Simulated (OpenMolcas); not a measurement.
**Tc⁴⁺ among point charges: CASSCF and CASPT2 levels and susceptibility**

How does a field of 5 point charges split the states of Tc⁴⁺, and what χT follows?

Method: state-averaged CASSCF and CASPT2, spin-orbit coupling by RASSI with atomic mean-field integrals. Code: OpenMolcas 26.06.

## Step 1: The system

```
Species                           : Tc⁴⁺ (technetium, Z = 43, 39 electrons)
Basis                             : ANO-RCC-VDZP [6s5p3d1f], 43 functions
Scalar Hamiltonian                : DKH2, point nucleus
Inactive shells                   : 1s 2s 2p 3s 3p 3d 4s 4p
Active space                      : 3 electrons in 5 orbitals (4d)
Some configurations of this space : 4d3
Orbitals                          : optimised for each spin and parity, averaged over all roots
```

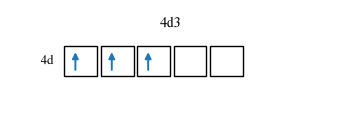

The shells outside the core, filled by Hund's rule for the drawing.

The ion sits among 5 point charges of -1 e arranged as a trigonal bipyramid (D3h), 1.88 Å from the ion, with the axial distance 1.748 Å.

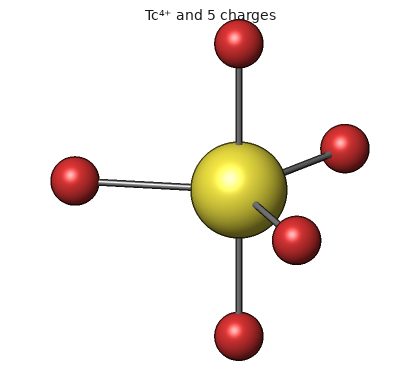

The ion and the point charges (red).

The work runs as a chain of OpenMolcas steps in one folder; each step below is one input file. Labels, J, g values, rates, χT and fits are worked out afterwards by a script from the matrices that RASSI stores.

## Step 2: GATEWAY and SEWARD: basis and integrals

Input file a.inp:

```
&GATEWAY
Coord
1

Tc 0.0 0.0 0.0
Basis=ANO-RCC-VDZP
Group=NoSym
NoMove
AngMom=0.0 0.0 0.0
AMFI
XField
5 Angstrom 0
1.880000 0.000000 0.000000 -1.000000
-0.940000 1.628128 0.000000 -1.000000
-0.940000 -1.628128 0.000000 -1.000000
0.000000 0.000000 1.748400 -1.000000
0.000000 0.000000 -1.748400 -1.000000
&SEWARD
```

Started as:

```
$ OMP_NUM_THREADS=1 MOLCAS_MEM=1689 MOLCAS_PROJECT=a pymolcas a.inp > a.log
```

Log:

```text
Basis set label: TC.ANO-RCC...6S5P3D1F.

      Electronic valence basis set:
      ------------------
      Associated Effective Charge  43.000000 au
      Associated Actual Charge     43.000000 au
      Nuclear Model: Point charge

      Shell  nPrim  nBasis  Cartesian Spherical Contaminant
         s      21       6        X
         p      18       5        X
         d      13       3                 X
         f       6       1                 X
                  Relativistic Douglas-Kroll-Hess integrals:
                    - DKH order of Hamiltonian: 2
                    - DKH order of Properties : 0
                  Atomic mean-field integrals
```

## Step 3: CASSCF: quartets, 10 roots

Input file a.inp:

```
&RASSCF
FileOrb=start.orb
Symmetry=1
Spin=4
nActEl=3 0 0
Inactive=18
Ras2=5
CIRoot=10 10 1
SDav=10
CIMx=300
Iter=120 100
PrWF=0.3
OrbListing=Nothing
MaxOrb=0
>>> COPY $Project.JobIph JOB001
```

Started as:

```
$ OMP_NUM_THREADS=1 MOLCAS_MEM=1689 MOLCAS_PROJECT=a pymolcas a.inp > a.log
```

start.orb holds the contracted functions of the basis, ordered by shell, or the orbitals of the step before.

Log, cut to the lines that bear on the results:

```text
[...]
      Number of active orbitals                  5
[...]
      Spin quantum number                      1.5
[...]
      Active orbitals                            5
[...]
      Number of CSFs                            10
      Number of root(s) required                10
[...]
      Convergence after  7 iterations
[...]
      Natural orbitals and occupation numbers for root  1
      sym 1:   1.000000   1.000000   0.000000   1.000000  -0.000000
      Natural orbitals and occupation numbers for root  2
      sym 1:   1.000000   1.000000  -0.000000  -0.000000   1.000000
      Natural orbitals and occupation numbers for root  3
      sym 1:   0.861701   0.138299   1.000000   0.861701   0.138299
::    RASSCF root number  1 Total energy:  -4284.98513238
::    RASSCF root number  2 Total energy:  -4284.98513238
::    RASSCF root number  3 Total energy:  -4284.97236644
[...]
::    RASSCF root number  7 Total energy:  -4284.94791937
::    RASSCF root number  8 Total energy:  -4284.90461179
::    RASSCF root number  9 Total energy:  -4284.90461179
::    RASSCF root number 10 Total energy:  -4284.88266642
```

## Step 4: Reference wave functions, doublets, 40 roots

Input file a.inp:

```
&RASSCF
FileOrb=start.orb
Symmetry=1
Spin=2
nActEl=3 0 0
Inactive=18
Ras2=5
CIRoot=40 40 1
SDav=40
CIMx=300
Iter=120 100
PrWF=0.3
OrbListing=Nothing
MaxOrb=0
>>> COPY $Project.JobIph JOB002
```

Log, cut to the lines that bear on the results:

```text
[...]
      Number of active orbitals                  5
[...]
      Spin quantum number                      0.5
[...]
      Active orbitals                            5
[...]
      Number of CSFs                            40
      Number of root(s) required                40
[...]
      Convergence after  6 iterations
[...]
      Natural orbitals and occupation numbers for root  1
      sym 1:   0.528709   0.945609   0.058484   0.937159   0.530039
      Natural orbitals and occupation numbers for root  2
      sym 1:   0.530012   0.937159   0.058483   0.945609   0.528736
      Natural orbitals and occupation numbers for root  3
      sym 1:   1.044105   0.895163   0.050594   0.882203   0.127935
::    RASSCF root number  1 Total energy:  -4284.91313255
::    RASSCF root number  2 Total energy:  -4284.91313255
::    RASSCF root number  3 Total energy:  -4284.91197805
[...]
::    RASSCF root number 27 Total energy:  -4284.84044725
::    RASSCF root number 28 Total energy:  -4284.84044725
::    RASSCF root number 29 Total energy:  -4284.81465915
::    RASSCF root number 30 Total energy:  -4284.81451646
```

## Step 5: State interaction with spin-orbit coupling

Input file a.inp:

```
&RASSI
NrOfJobIphs=2 10 40
1 2 3 4 5 6 7 8 9 10
1 2 3 4 5 6 7 8 9 10 11 12 13 14 15 16 17 18 19 20 21 22 23 24 25 26 27
28 29 30 31 32 33 34 35 36 37 38 39 40
IphNames
JOB001
JOB002
EJob
SpinOrbit
DIPRint=1.0
SOCoupling=1000.0
Subsets=2
Property=9
'ANGMOM' 1 'ANGMOM' 2 'ANGMOM' 3 'MLTPL  1' 1 'MLTPL  1' 2 'MLTPL  1' 3
'AMFI' 1 'AMFI' 2 'AMFI' 3
SOProperty=3
'ANGMOM' 1 'ANGMOM' 2 'ANGMOM' 3
```

Log, cut to the lines that bear on the results:

```text
SPIN-FREE ENERGIES:
  (Shifted by EMIN (a.u.) =      -4284.9851323824)
 SF State       Relative EMIN(au)   Rel lowest level(eV)    D:o, cm**(-1)      L_eff
     1             0.0000000000        0.0000000000              0.0000         3.0
     2             0.0000000056        0.0000001535              0.0012         3.0
     3             0.0127659453        0.3473790683           2801.8011         2.8
     4             0.0127659463        0.3473790959           2801.8014         2.8
     5             0.0333402014        0.9072330979           7317.3284         3.0
     6             0.0371817140        1.0117659810           8160.4430         3.0
     7             0.0372130082        1.0126175393           8167.3113         3.0
    11             0.0719998313        1.9592152201          15802.1364         4.2
    12             0.0719998313        1.9592152201          15802.1364         4.2
    13             0.0731543320        1.9906307837          16055.5200         4.0
[...]
Eigenvalues of complex Hamiltonian:
   -----------------------------------
  (Shifted by EMIN (a.u.) =      -4284.9851323824)
 SO State       Relative EMIN(au)   Rel lowest level(eV)    D:o, cm**(-1)     J-value
     1            -0.0066883358        0.0000000000              0.0000         2.2
     2            -0.0066883358        0.0000000000              0.0000         2.2
     3            -0.0042193883        0.0671834818            541.8713         2.2
     4            -0.0042193883        0.0671834818            541.8713         2.2
     5            -0.0005502470        0.1670259042           1347.1548         2.3
     6            -0.0005502470        0.1670259042           1347.1548         2.3
     7             0.0039798599        0.2902963937           2341.3983         2.5
     8             0.0039798599        0.2902963937           2341.3983         2.5
     9             0.0083425684        0.4090117398           3298.9022         2.5
    10             0.0083425684        0.4090117398           3298.9022         2.5
    11             0.0115261967        0.4956426776           3997.6278         3.3
[...]
```

These steps took 9 s in all on 1 thread of Arm Neoverse V2, shared host.

Spin-free states, with their symmetry labels:

| state | degeneracy | E (cm-1) | free-ion L (%) |
| --- | --- | --- | --- |
| 4E | 2 | 0 | F (100) |
| 4E | 2 | 2802 | F (89) |
| 4A2 | 1 | 7317 | F (100) |
| 4A1 | 1 | 8160 | F (100) |
| 4A2 | 1 | 8167 | F (100) |
| 2E | 2 | 15802 | G (82) |
| 2E | 2 | 16056 | G (77) |
| 2E | 2 | 16756 | G (70) |
| 2A1 | 1 | 17410 | G (82) |
| 4E | 2 | 17672 | P (89) |
| 2E | 2 | 17867 | H (100) |
| 2A2 | 1 | 18002 | G (80) |
| 2A1 | 1 | 18046 | G (79) |
| 2A2 | 1 | 20171 | P (66) |
| 2E | 2 | 20498 | D (52) |
| 2E | 2 | 22046 | H (47) |
| 4A2 | 1 | 22489 | P (100) |
| 2E | 2 | 24852 | H (82) |
| 2E | 2 | 25160 | H (32) |
| 2A1 | 1 | 26062 | H (82) |
| 2A2 | 1 | 26088 | H (82) |
| 2A1 | 1 | 26331 | D (82) |
| 2A2 | 1 | 27428 | H (66) |
| 2E | 2 | 29058 | H (39) |

With spin-orbit coupling:

```tsv
E (cm-1)	Degeneracy	Label	2S+1	g
0.0	2	E1/2	4	0.14 0.14 1.86
541.9	2	E3/2	4	0.00 0.00 2.14
1347	2	E1/2	4	0.00 0.00 6.09
2341	2	E1/2	4	0.00 0.00 9.96
3299	2	E1/2	4	2.59 2.59 3.20
3998	2	E1/2	4	0.69 3.84 3.84
4346	2	E3/2	4	0.00 0.00 3.91
4914	2	E1/2	4	0.00 0.00 7.85
7945	2	E3/2	4	0.00 0.00 0.04
8841	2	E3/2	4	0.00 0.00 5.87
9036	2	E1/2	4	1.96 5.29 5.29
9102	2	E1/2	4	0.03 0.03 4.02
10045	2	E1/2	4	0.03 0.03 7.96
10862	2	E3/2	4	0.00 0.00 11.89
16350	2	E1/2	2	0.00 0.00 6.03
16982	2	E1/2	2	0.02 0.02 5.81
17139	2	E3/2	2	0.00 0.00 3.03
17317	2	E3/2	2	0.00 0.00 9.06
17328	2	E1/2	2	1.11 1.11 2.65
17840	2	E3/2	2	0.00 0.00 3.00
17914	2	E1/2	2	0.37 2.26 2.26
18665	2	E1/2	4	1.33 1.37 1.37
18932	2	E3/2	4	0.00 0.00 3.93
19044	2	E1/2	2	0.13 0.13 7.89
```

The table of states holds 24 of 33 computed; the rest, higher up, is left out. Labels of spin-orbit levels are those of the rotation subgroup (D3 for D3h). Principal g values are given for doublets only; a zero marks a field direction without first-order Zeeman splitting.

Powder χT (cm³ K/mol): 0.11 at 2 K, 0.12 at 5 K, 0.12 at 10 K, 0.13 at 20 K, 0.17 at 50 K, 0.22 at 100 K, 0.28 at 150 K, 0.33 at 200 K, 0.38 at 250 K, 0.43 at 300 K.

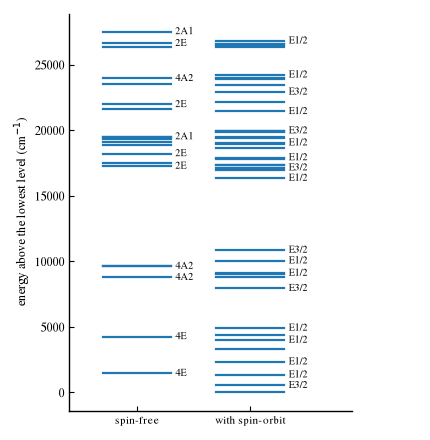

The states in the field without (left) and with (right) spin-orbit coupling.

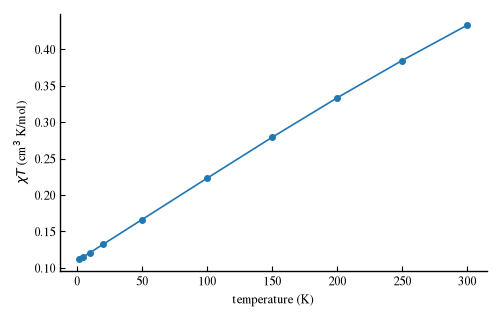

χT against temperature.

Orbitals of the lowest block (energies include the constant potential of the surroundings):

```csv
shell,space,energy (hartree),mean occupation,⟨r²⟩ (bohr²)
1s,inactive,-777.6618,2.000,0.00155
2s,inactive,-114.1093,2.000,0.0262
2p,inactive,-101.9766,6.000,0.0207
3s,inactive,-21.3695,2.000,0.195
3p,inactive,-17.2683,6.000,0.199
3d,inactive,-10.6100,10.000,0.189
4s,inactive,-3.5412,2.000,1.26
4p,inactive,-2.2776,6.000,1.50
4d,RAS2,,3.000,2.47
```

## Step 6: CASPT2: IPEA 0.25, imaginary shift 0.1 (closed shells correlated: 4s 4p)

Input file a.inp:

```
>>> COPY JOB001 $Project.JobIph
&CASPT2
Multistate=10 1 2 3 4 5 6 7 8 9 10
NoMult
Frozen=14
IPEA=0.25
Imaginary=0.1
MaxIter=60
WThr=0.0 0.3 0.05
PrWF=0.5
NoMix
>>> COPY JOB002 $Project.JobIph
&CASPT2
Multistate=40 1 2 3 4 5 6 7 8 9 10 11 12 13 14 15 16 17 18 19 20 21 22
23 24 25 26 27 28 29 30 31 32 33 34 35 36 37 38 39 40
NoMult
Frozen=14
IPEA=0.25
Imaginary=0.1
MaxIter=60
WThr=0.0 0.3 0.05
PrWF=0.5
NoMix
```

Log:

```text
Orbital specifications:
      -----------------------

      Symmetry species                           1
                                                 a
      Frozen orbitals                           14
      Inactive orbitals                          4
      Active orbitals                            5
      Secondary orbitals                        20
      Deleted orbitals                           0
      Number of basis functions                 43
Type of calculation                        SS-CASPT2
      Fock operator                              state-specific
      IPEA shift                                 0.25
      Real shift                                 0.00
      Imaginary shift                            0.10
      The input orbitals will be transformed to quasi-canonical
Reference energy:       -4284.9851323824
      E2 (Non-variational):      -0.1871744961
      Shift correction:          -0.0000915846
      E2 (Variational):          -0.1872660807
      Total energy:           -4285.1723984631
      Residual norm:              0.0000000313
      Reference weight:           0.96138
      Contributions to the CASPT2 correlation energy
      Active & Virtual Only:         -0.0127287692
      One Inactive Excited:          -0.0859146415
      Two Inactive Excited:          -0.0885310854
Reference energy:       -4284.9851323768
      E2 (Non-variational):      -0.1879746664
      Shift correction:          -0.0000933368
      E2 (Variational):          -0.1880680033
      Total energy:           -4285.1732003800
      Residual norm:              0.0000000339
      Reference weight:           0.96099
      Contributions to the CASPT2 correlation energy
      Active & Virtual Only:         -0.0129630078
      One Inactive Excited:          -0.0864602897
      Two Inactive Excited:          -0.0885513690
::    CASPT2 Root  1     Total energy:  -4285.17239846
::    CASPT2 Root  2     Total energy:  -4285.17320038
::    CASPT2 Root  3     Total energy:  -4285.16232025
::    CASPT2 Root  4     Total energy:  -4285.16232019
::    CASPT2 Root  5     Total energy:  -4285.14036084
::    CASPT2 Root  6     Total energy:  -4285.13795239
::    CASPT2 Root  7     Total energy:  -4285.13793888
::    CASPT2 Root  8     Total energy:  -4285.10325493
::    CASPT2 Root  9     Total energy:  -4285.10325547
::    CASPT2 Root 10     Total energy:  -4285.08097682
Orbital specifications:
      -----------------------

      Symmetry species                           1
                                                 a
      Frozen orbitals                           14
      Inactive orbitals                          4
      Active orbitals                            5
      Secondary orbitals                        20
      Deleted orbitals                           0
      Number of basis functions                 43
Type of calculation                        SS-CASPT2
      Fock operator                              state-specific
      IPEA shift                                 0.25
      Real shift                                 0.00
      Imaginary shift                            0.10
      The input orbitals will be transformed to quasi-canonical
Reference energy:       -4284.9131325511
      E2 (Non-variational):      -0.1950451151
      Shift correction:          -0.0001099377
      E2 (Variational):          -0.1951550527
      Total energy:           -4285.1082876038
      Residual norm:              0.0000000294
      Reference weight:           0.95830
      Contributions to the CASPT2 correlation energy
      Active & Virtual Only:         -0.0147355122
      One Inactive Excited:          -0.0910251429
      Two Inactive Excited:          -0.0892844600
Reference energy:       -4284.9131325511
      E2 (Non-variational):      -0.1950121652
      Shift correction:          -0.0001100880
      E2 (Variational):          -0.1951222532
      Total energy:           -4285.1082548043
      Residual norm:              0.0000000306
      Reference weight:           0.95830
      Contributions to the CASPT2 correlation energy
      Active & Virtual Only:         -0.0147412048
      One Inactive Excited:          -0.0909974058
      Two Inactive Excited:          -0.0892735546
::    CASPT2 Root  1     Total energy:  -4285.10828760
::    CASPT2 Root  2     Total energy:  -4285.10825480
::    CASPT2 Root  3     Total energy:  -4285.10683591
::    CASPT2 Root  4     Total energy:  -4285.10679809
::    CASPT2 Root  5     Total energy:  -4285.10424734
::    CASPT2 Root  6     Total energy:  -4285.10425259
::    CASPT2 Root  7     Total energy:  -4285.10274803
::    CASPT2 Root  8     Total energy:  -4285.09772109
::    CASPT2 Root  9     Total energy:  -4285.09772059
::    CASPT2 Root 10     Total energy:  -4285.09997683
::    CASPT2 Root 11     Total energy:  -4285.09982584
::    CASPT2 Root 12     Total energy:  -4285.09221522
::    CASPT2 Root 13     Total energy:  -4285.09304659
::    CASPT2 Root 14     Total energy:  -4285.09304629
::    CASPT2 Root 15     Total energy:  -4285.08420691
::    CASPT2 Root 16     Total energy:  -4285.08409179
::    CASPT2 Root 17     Total energy:  -4285.06486350
::    CASPT2 Root 18     Total energy:  -4285.06504752
::    CASPT2 Root 19     Total energy:  -4285.06890068
::    CASPT2 Root 20     Total energy:  -4285.06890438
::    CASPT2 Root 21     Total energy:  -4285.06091955
::    CASPT2 Root 22     Total energy:  -4285.06084084
::    CASPT2 Root 23     Total energy:  -4285.06688784
::    CASPT2 Root 24     Total energy:  -4285.05690155
::    CASPT2 Root 25     Total energy:  -4285.05165684
::    CASPT2 Root 26     Total energy:  -4285.05165668
::    CASPT2 Root 27     Total energy:  -4285.03783559
::    CASPT2 Root 28     Total energy:  -4285.03795934
::    CASPT2 Root 29     Total energy:  -4285.01999111
::    CASPT2 Root 30     Total energy:  -4285.02088147
```

Time for this run: 4 s (1 thread of Arm Neoverse V2, shared host).

SS-CASPT2: lowest energy less the reference's lowest, -0.1877 hartree; reference weights 0.952 to 0.961.

States without spin-orbit coupling:

```
state  degeneracy  E (cm-1)  free-ion L (%)
   4E           2         0         F (100)
   4E           2      2300          F (89)
  4A2           1      7119         F (100)
  4A1           1      7648         F (100)
  4A2           1      7651         F (100)
   2E           2     14162          G (82)
   2E           2     14481          G (77)
   2E           2     15045          G (70)
   4E           2     15263          P (89)
  2A1           1     15375          G (82)
  2A2           1     15983          G (80)
  2A1           1     16016          G (79)
   2E           2     16478         H (100)
   2E           2     17504          D (52)
  2A2           1     17686          P (66)
   2E           2     19456          H (47)
  4A2           1     20153         P (100)
   2E           2     22803          H (32)
  2A1           1     23245          D (82)
   2E           2     23669          H (82)
  2A1           1     24555          H (82)
  2A2           1     24572          H (82)
  2A2           1     25437          H (66)
   2E           2     26588          H (39)
```

With spin-orbit coupling:

```csv
E (cm-1),Degeneracy,Label,2S+1,g
0,2,E1/2,4,0.18 0.18 1.81
530,2,E3/2,4,0.00 0.00 2.18
1350,2,E1/2,4,0.00 0.00 6.12
2380,2,E1/2,4,0.00 0.00 9.96
2870,2,E1/2,4,2.60 2.60 3.27
3580,2,E1/2,4,0.57 3.74 3.74
3940,2,E3/2,4,0.00 0.00 3.85
4490,2,E1/2,4,0.00 0.00 7.81
7480,2,E3/2,4,0.00 0.00 0.05
8640,2,E1/2,4,0.01 0.01 4.03
8650,2,E3/2,4,0.00 0.00 5.87
8830,2,E1/2,4,1.96 5.21 5.21
9560,2,E1/2,4,0.01 0.01 7.95
10340,2,E3/2,4,0.00 0.00 11.85
14800,2,E1/2,2,0.00 0.00 6.05
15060,2,E1/2,4,1.65 1.65 2.71
15420,2,E1/2,2,0.02 0.02 5.76
15540,2,E3/2,2,0.00 0.00 3.25
15740,2,E1/2,4,0.11 0.11 0.37
15900,2,E3/2,2,0.00 0.00 9.19
16060,2,E3/2,2,0.00 0.00 3.14
16530,2,E1/2,2,0.48 0.48 1.70
16700,2,E3/2,4,0.00 0.00 3.57
17140,2,E1/2,2,0.11 0.11 7.88
```

Powder χT (cm³ K/mol): 0.11 at 2 K, 0.11 at 5 K, 0.12 at 10 K, 0.13 at 20 K, 0.16 at 50 K, 0.21 at 100 K, 0.26 at 150 K, 0.32 at 200 K, 0.36 at 250 K, 0.41 at 300 K.

## Step 7: The methods side by side

A. CASSCF
B. SS-CASPT2, IPEA 0.25, imaginary shift 0.1 (closed shells correlated: 4s 4p)

```csv
method,ground state,first state of that spin (cm-1),first gap with spin-orbit (cm-1),χT at 300 K
A,4E,4E 2802,541.9,0.43
B,4E,4E 2300,530.5,0.41
```

## Step 8: What came out

```
                                            quantity                                                                        value
                                              method  SS-CASPT2, IPEA 0.25, imaginary shift 0.1 (closed shells correlated: 4s 4p)
                              spin-free ground state                                               4E, 2-fold in its orbital part
first state of the same spin within the active space                                                              4E at 2300 cm⁻¹
                                        lowest level                                            2-fold E1/2, g = 0.18, 0.18, 1.81
                                          next level                                                                   530.5 cm⁻¹
                                         χT at 300 K                                                               0.41 cm³ K/mol
                           effective moment at 300 K                                                                      1.81 μB
```

Cost by method:

```
                                              method  time of its own steps  time with the reference
                                           A. CASSCF                    9 s                      9 s
B. SS-CASPT2, IPEA 0.25, imaginary shift 0.1, +4s 4p                    4 s                     13 s
```

Times are of one thread on a shared host.

**Reading.** The spin-free ground state (4E) comes to 100 % from free-ion F terms and keeps the highest spin of the shell. χT at 300 K is 0.41, against 1.88 cm³ K/mol for the spin alone, so spin-orbit coupling lowers it. CASPT2 does not keep the components of a term degenerate, and the means are used. The field of point charges can differ much from that of real complexes. Point charges carry no covalency, so the field is a model and not that of real ligands.
